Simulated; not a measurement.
# Relaxation around Lu on the Sr site in SrO

Lu on the Sr site in SrO, a crystal with space group Fm3̄m: charge state −1, in a supercell of 54 atoms. The atoms were relaxed with r²SCAN.

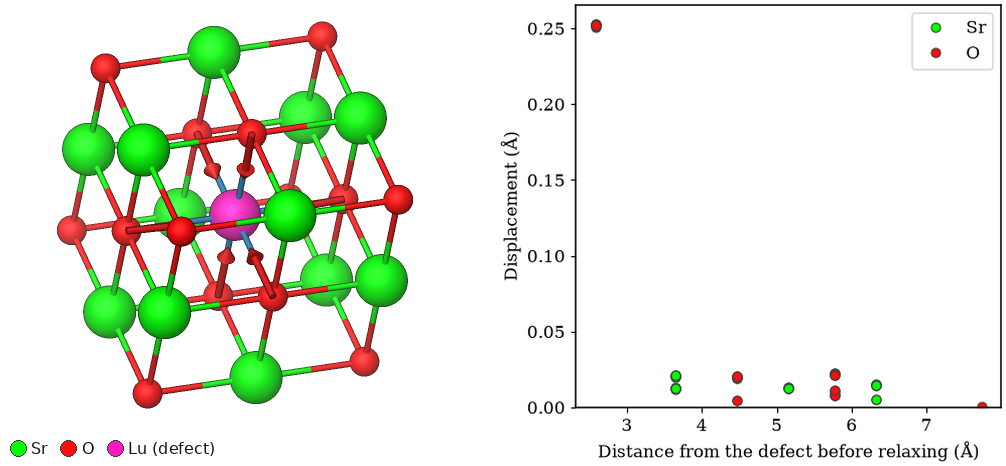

Left: the surroundings of the defect before relaxing, with arrows 6 times as long as the displacements. Right: how far each other atom moves.

The nearest neighbours of the Lu atom are six O. Their distance from it shrinks from 2.58 to 2.33 Å on average. The largest displacement of another atom is 0.25 Å; beyond 5.5 Å, half the shortest distance between a defect and its periodic image, no atom moves by more than 0.03 Å.

The run (relaxation of atoms, r2SCAN, Sr26LuO27, 54 atoms, charge -1, k-mesh 1×1×1, cutoff 500 eV) took 4.1 min on 4 threads of Arm Neoverse V2, shared host.
